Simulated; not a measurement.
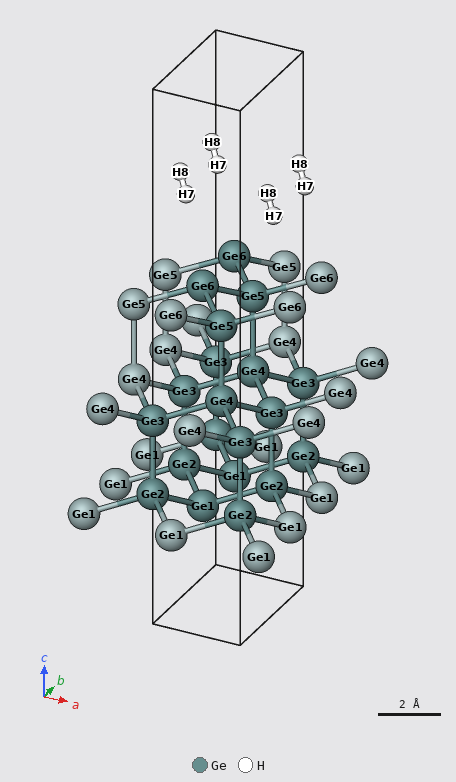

**Figure 1.** The structure as given in the input (ball-and-stick view of the 1 × 2 repeat of the cell, with the vacuum cut short, seen slightly off an axis; neighbours outside the cell are drawn fainter; atoms are numbered from 1 in the order of the input). An atom can appear more than once, as a periodic image. Near neighbours in the periodic cell (some may lie outside the picture): Ge has 3 Ge at 2.44 to 2.46 Å; Ge has 4 Ge at 2.44 to 2.53 Å; H has 1 H at 0.76 Å.

# Single-point calculation, with input and output: Ge3H

System: Ge3H (slab, 8 atoms in the cell).
Method: DFT, PBEsol, plane waves, PAW, no spin polarisation.

The structure derives from an entry of the Crystallography Open Database. Figures and captions count atoms from 1; the log counts them from 0 in places.

**The input**
```yaml
crystal:
  lattice:
    - [4.0133694125, 0.0, 0.0]
    - [-2.0066847062, 3.475679866, 0.0]
    - [0.0, 0.0, 26.3730304074]
  atoms:
    - { symbol: Ge, position: [0.3333333333, 0.6666666667, 0.3222989496] }
    - { symbol: Ge, position: [0.0, 0.0, 0.3533619556] }
    - { symbol: Ge, position: [0.0, 0.0, 0.4465509735] }
    - { symbol: Ge, position: [0.6666707109, 0.3333734498, 0.477621199] }
    - { symbol: Ge, position: [0.6647910054, 0.3274060513, 0.5735753997] }
    - { symbol: Ge, position: [0.3315391807, 0.6606003607, 0.6029356323] }
    - { symbol: H, position: [0.1267146641, 0.7013042534, 0.7125464821] }
    - { symbol: H, position: [0.0540266549, 0.7190431246, 0.7385446308] }
basis:
  ecutwfc: 420
kpoints:
  mp_grid: { grid: [9, 9, 1] }
hamiltonian:
  xc: pbesol
scf:
  occupations: { method: gaussian, width: 0.1 }
  mixing: { algorithm: msr1, beta: 0.7, ndim: 16 }
output:
  forces: true
  eigenvalues: true
efield:
  axis: 3
  dipole_correction: true
  ramp_width: 0.04
```

Run on 4 threads of AMD EPYC 7571, 32 GiB of memory available, shared host.

Command:
```bash
dft run input.yaml --threads 4 --pin off --max-ram 10240MiB --backend cpu --events-out ev --progress --plain --runs-dir out
```

**Log**
```
Engine: dft, x86_64-unknown-linux-gnu
Pseudopotentials: kind: paw
Pseudopotential: Ge, paw, valence charge 14, recommended cutoff 420 eV (normal), Ge.paw
Pseudopotential: H, paw, valence charge 1, recommended cutoff 420 eV (normal), H.paw
Functional definition: PBEsol
  exchange = pbesol_x
  correlation = pbesol_c
Crystal: 8 atoms, lattice volume = 367.882 Å³
Basis set: ecut = 420 eV, 7265 PW (Γ), exchange–correlation on 54×54×360 points (8 copies of the dense FFT grid, shifted against one another)
Bands: 52, of which v1, the nominal top of the filled ones, is band 43 counted from 1 (42 counted from 0)
Symmetry: 1 space group operations
Space group: P1 (ITA 1), of the structure as read, at distance tolerance 7.2e-5 Å
k-points: 41 of 81 (time reversal used)
Non-local potential: Ge, projectors of the file, l = 0: 2, l = 1: 2, l = 2: 3, l = 3: 1
Non-local potential: H, projectors of the file, l = 0: 2, l = 1: 1
PAW form: soft (Blöchl's): semilocal exchange-correlation on the pseudo side does not see the compensation charge
PAW frozen core: Ge, regenerated for the run's functional, and the local potential with it (the file was generated under x = pbe(κ = 0.804, μ = 0.2195149727645171), c = pbe(β = 0.06672455060314922))
PAW one-centre angular grid: Ge, 590 points (default); XC on 64 Gauss nodes
PAW one-centre angular grid: H, 110 points (default); XC on 64 Gauss nodes
Initial density: superposition of atomic densities (neutral atoms: chi_scale 0, normalization atom), corrected by the library's trained network
Initial wavefunctions: pseudopotential atomic-orbital guess
Functional: x = pbesol(κ = 0.804, μ = 0.12345679012345678), c = pbesol(β = 0.046)
SCF iter   1: F=—  HF=-25550.258245 eV  |F-HF|=—  |Δ(HF+E_count)|=         —  Δρ=3.02e-3  dr2=1.26e-1  ethr=1.77e-3  p=0.004 e·Å  D=1.86e-3 V/Å  ΔV_dip=-0.05 eV  dr2_dipole=4.69e-2  V_vac-E_F(+/−)=4.66/4.71 eV  ⟨swp⟩=7.0  Hψ=8196  notcnv=0  defer=8
efield: sawtooth ramp at fractional position 0.0104 (placed from the atoms, in the widest stretch of the axis that holds none; the zero of the levels goes with the place), width 0.0400; the density the first Hamiltonian is built on has a dipole p = 0.004 e·Å; the dipole correction subtracts the counter field D = 1.86e-3 V/Å, which shifts the + side's vacuum level by -0.05 eV against the − side's; the planar-averaged density in the ramp window peaks in size at 1.8e-5 e/Å³
preconditioner: auto → LDOS  [metal: Δε(μ)=0.046 eV  Ē_g=21.778 eV  σ=0.100 eV  W_gap=0.26  n_scr=70 (ndim 16)  ℏωp=18.0 eV  f_vac=0.554  D(μ)=3.61/eV (n_scr^D=10)  β=0.7 kept]
SCF iter   2: F=—  HF=-25550.243476 eV  |F-HF|=—  |Δ(HF+E_count)|=   1.48e-2  Δρ=1.01e-3  dr2=8.91e-3  ethr=1.46e-4  p=0.002 e·Å  D=9.35e-4 V/Å  ΔV_dip=-0.02 eV  dr2_dipole=1.93e-3  V_vac-E_F(+/−)=4.72/4.74 eV  ⟨swp⟩=2.0  Hψ=2599  notcnv=0  defer=65
SCF iter   3: F=—  HF=-25550.243254 eV  |F-HF|=—  |Δ(HF+E_count)|=   2.22e-4  Δρ=3.57e-4  dr2=1.06e-3  ethr=1.04e-5  p=0.004 e·Å  D=1.95e-3 V/Å  ΔV_dip=-0.05 eV  dr2_dipole=8.54e-5  V_vac-E_F(+/−)=4.70/4.75 eV  ⟨swp⟩=2.0  Hψ=2441  notcnv=0  defer=65
SCF iter   4: F=—  HF=-25550.243246 eV  |F-HF|=—  |Δ(HF+E_count)|=   7.33e-6  Δρ=1.51e-4  dr2=3.17e-4  ethr=1.23e-6  p=0.005 e·Å  D=2.36e-3 V/Å  ΔV_dip=-0.06 eV  dr2_dipole=4.77e-6  V_vac-E_F(+/−)=4.69/4.75 eV  ⟨swp⟩=2.0  Hψ=2924  notcnv=0  defer=65
SCF iter   5: F=—  HF=-25550.243225 eV  |F-HF|=—  |Δ(HF+E_count)|=   2.10e-5  Δρ=6.98e-5  dr2=5.48e-5  ethr=3.69e-7  p=0.005 e·Å  D=2.70e-3 V/Å  ΔV_dip=-0.07 eV  dr2_dipole=1.94e-6  V_vac-E_F(+/−)=4.68/4.75 eV  ⟨swp⟩=2.0  Hψ=3405  notcnv=0  defer=65
SCF iter   6: F=—  HF=-25550.243148 eV  |F-HF|=—  |Δ(HF+E_count)|=   7.76e-5  Δρ=2.11e-5  dr2=5.64e-6  ethr=6.37e-8  p=0.006 e·Å  D=2.88e-3 V/Å  ΔV_dip=-0.08 eV  dr2_dipole=9.54e-8  V_vac-E_F(+/−)=4.68/4.75 eV  ⟨swp⟩=2.0  Hψ=3374  notcnv=0  defer=65
SCF iter   7: F=—  HF=-25550.243148 eV  |F-HF|=—  |Δ(HF+E_count)|=   7.28e-9  Δρ=6.02e-6  dr2=5.66e-7  ethr=6.56e-9  p=0.006 e·Å  D=2.91e-3 V/Å  ΔV_dip=-0.08 eV  dr2_dipole=8.19e-9  V_vac-E_F(+/−)=4.68/4.75 eV  ⟨swp⟩=2.0  Hψ=2932  notcnv=0  defer=65
SCF iter   8: F=-25550.243148 eV  HF=-25550.243148 eV  |F-HF|=6.85e-9  |Δ(HF+E_count)|=   1.30e-7  Δρ=1.74e-6  dr2=2.72e-8  ethr=1.16e-10  p=0.006 e·Å  D=2.92e-3 V/Å  ΔV_dip=-0.08 eV  dr2_dipole=7.14e-9  V_vac-E_F(+/−)=4.68/4.75 eV  ⟨swp⟩=11.8  Hψ=8418  notcnv=0
SCF 1 converged in 8 iterations: F = -25550.243148 eV  dr2 = 2.72e-8
  greatest PAW one-centre occupation: 0.998 electrons in one spin orbital (limit 2), on the Ge atom at site 0 (counted from 0), in its partial waves of l = 2
```

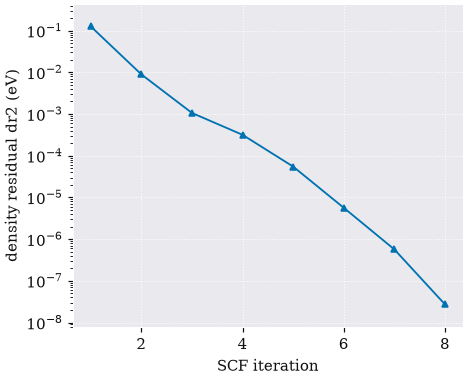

**Figure 2.** Convergence of the self-consistent field: density residual dr2 against the SCF iteration. The residual falls at every step.

```
SCF converged after 8 iterations
Free energy (F): -25550.243148 eV
Harris-Foulkes:  -25550.243148 eV  (|F-HF|=6.85e-9)
Internal energy: -25550.223681 eV  (E = F + TS)
E sigma→0 (E₀):  -25550.233414 eV
Entropy (-TS):   -0.019467 eV (-2.433 meV/atom)
Fermi energy:    0.086356 eV
Dipole field:    D = 0.002833 V/Å  (p = 0.005760 e·Å, saw-weighted, corrected)
Work function:   Φ+ = 4.6765 eV   Φ− = 4.7512 eV
Levels:          The Fermi level and band energies are counted from a zero that moves with the ramp; work functions are not
--- Per-component energies (eV) ---
  E_band       = -1581.157504
  E_kinetic    = 691.952965
  E_local      = -96138.840950  (includes V_loc(G=0)·N_el)
  E_nonlocal   = 2518.722334
  E_hartree    = 46812.038032
  E_xc         = -464.682807
  E_vxc        = -407.300970  (∫ρ·V_xc dr)
  E_paw        = -11869.749963  (= ΣΔE_a)
  E_vpaw       = -1870.171892  (= ΣTr[D̂ρ^β])
  E_aug_tail   = -0.000523  (compensation charges beyond the density's cutoff)
  E_efield     = 0.000008  (sawtooth field / dipole correction)
  E_vefield    = 0.395739  (∫n·V_field dr)
  E_ewald      = 32894.829607
  E_core_change = 5.507617  (= ΣΔE_core)
  E_smearing   = -0.019467  (= −TS)
  E_closure    = -0.000000  (closes the sum)
  Σ components = -25550.243148   (vs F -25550.243148, Δ=0.00e0)
--- Forces (eV/Å), atoms counted from 1 ---
  atom   1  Ge    -0.00053412    -0.00169282     0.08057831
  atom   2  Ge     0.00126237    -0.00070977    -0.46743665
  atom   3  Ge    -0.00078055     0.00120505     0.38583206
  atom   4  Ge     0.00043053    -0.00020739     0.00513303
  atom   5  Ge     0.00097018     0.00051763    -0.00553157
  atom   6  Ge     0.00086429    -0.00117957     0.00293003
  atom   7  H     -0.00620756     0.00179285     0.01320070
  atom   8  H      0.00400821     0.00027178    -0.01472075
  max |Σ_I F_I| component: 1.48e-5 eV/Å
--- Band table (eV; the first three rows and the last of 41) ---
  k-point 0: bands = ["-24.4406", "-24.4404", "-24.4030", "-24.3887", "-24.3790", "-24.3789", "-24.3146", "-24.3140", "-24.2603", "-24.2602", "-24.2562", "-24.2558", "-24.2093", "-24.2092", "-24.2015", "-24.1875", "-24.1874", "-24.1592", "-24.1589", "-24.1423", "-24.1410", "-24.0782", "-24.0542", "-24.0535", "-24.0219", "-24.0216", "-23.9942", "-23.9941", "-23.9620", "-23.9620", "-11.9887", "-11.2711", "-10.5199", "-6.1276", "-5.5360", "-3.8944", "-1.2691", "-0.7373", "-0.7319", "-0.2271", "-0.2250", "0.2518", "0.2557", "0.6616", "0.9960", "1.4051", "1.5015", "3.4564", "3.4656", "4.0864", "4.1035", "4.2239"]
  k-point 1: bands = ["-24.4460", "-24.4431", "-24.4082", "-24.3836", "-24.3731", "-24.3693", "-24.3173", "-24.3146", "-24.2622", "-24.2612", "-24.2531", "-24.2514", "-24.2163", "-24.2134", "-24.2030", "-24.1876", "-24.1854", "-24.1598", "-24.1529", "-24.1377", "-24.1369", "-24.0751", "-24.0635", "-24.0631", "-24.0167", "-24.0132", "-24.0030", "-24.0020", "-23.9584", "-23.9546", "-11.8557", "-11.1379", "-10.3842", "-6.1284", "-5.5102", "-3.9997", "-2.0715", "-1.8635", "-1.3064", "-1.0357", "-0.4878", "-0.2593", "0.0278", "1.2066", "1.7571", "2.0909", "2.3695", "3.3953", "3.7894", "3.9460", "4.1993", "4.4088"]
  k-point 2: bands = ["-24.4531", "-24.4474", "-24.4182", "-24.3770", "-24.3606", "-24.3480", "-24.3217", "-24.3133", "-24.2668", "-24.2660", "-24.2474", "-24.2448", "-24.2313", "-24.2212", "-24.2074", "-24.1845", "-24.1768", "-24.1636", "-24.1421", "-24.1340", "-24.1250", "-24.0797", "-24.0768", "-24.0647", "-24.0183", "-24.0144", "-24.0126", "-23.9997", "-23.9563", "-23.9430", "-11.4643", "-10.7468", "-9.9847", "-6.2970", "-5.4546", "-4.6767", "-3.6565", "-3.1079", "-2.1077", "-1.5927", "-1.0134", "-0.4641", "-0.2966", "0.6836", "1.9937", "2.2783", "2.4462", "3.7189", "4.4749", "4.8025", "4.8668", "5.0399"]
  k-point 40: bands = ["-24.4565", "-24.4513", "-24.4343", "-24.3596", "-24.3428", "-24.3301", "-24.3209", "-24.3038", "-24.2854", "-24.2747", "-24.2580", "-24.2371", "-24.2322", "-24.2186", "-24.2141", "-24.1871", "-24.1739", "-24.1619", "-24.1440", "-24.1246", "-24.1040", "-24.0968", "-24.0818", "-24.0420", "-24.0353", "-24.0300", "-24.0219", "-23.9768", "-23.9751", "-23.9235", "-10.3968", "-9.7193", "-8.9232", "-7.4299", "-6.6209", "-6.0348", "-5.2821", "-3.2286", "-2.6959", "-2.4298", "-1.9837", "-1.7873", "-0.2929", "0.3885", "2.1072", "2.4983", "2.8086", "3.1499", "4.0542", "4.7986", "5.1562", "5.6469"]
```

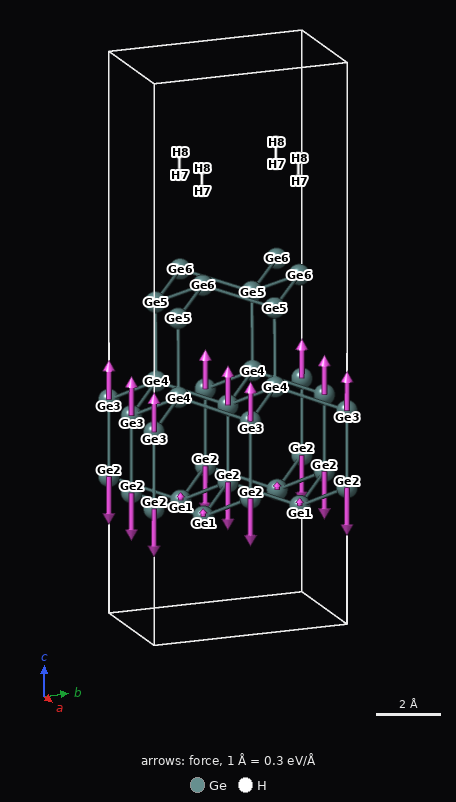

**Figure 3.** Forces on the atoms as pink arrows (ball-and-stick view of the 2 × 2 repeat of the cell, with the vacuum cut short, seen slightly off an axis; atoms are numbered from 1 in the order of the input); the smallest are left out. The largest act on Ge2 (0.47 eV/Å); Ge3 (0.39 eV/Å). The geometry is not a stationary point of this energy.

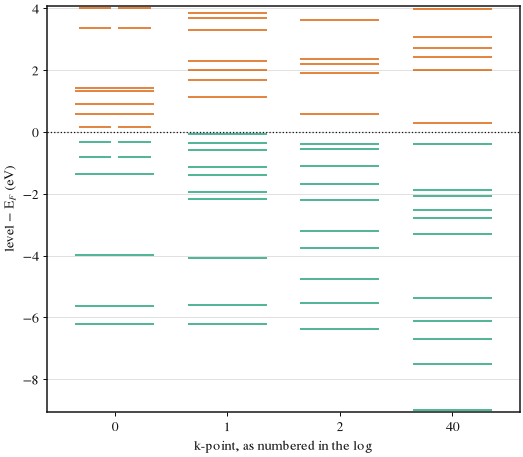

**Figure 4.** Kohn–Sham levels near the Fermi level (dotted) at the few k-points that the log prints; levels within 0.02 eV of each other stand side by side. The system is metallic on the full mesh.

**Key numbers**

```tsv
quantity	value
outcome	converged
electrons treated	86
free energy	−25550.2431 eV
Fermi energy	0.086 eV
gap on the k-point mesh	none (metallic)
largest force (length of the vector)	0.467 eV/Å
wall time	35 s (CPU time 2.3 min)
peak memory	1 GiB
```

**Notes**

Settings chosen away from the usual ones: scf.mixing.algorithm set to msr1; scf.mixing.beta set to 0.7; scf.mixing.ndim set to 16.
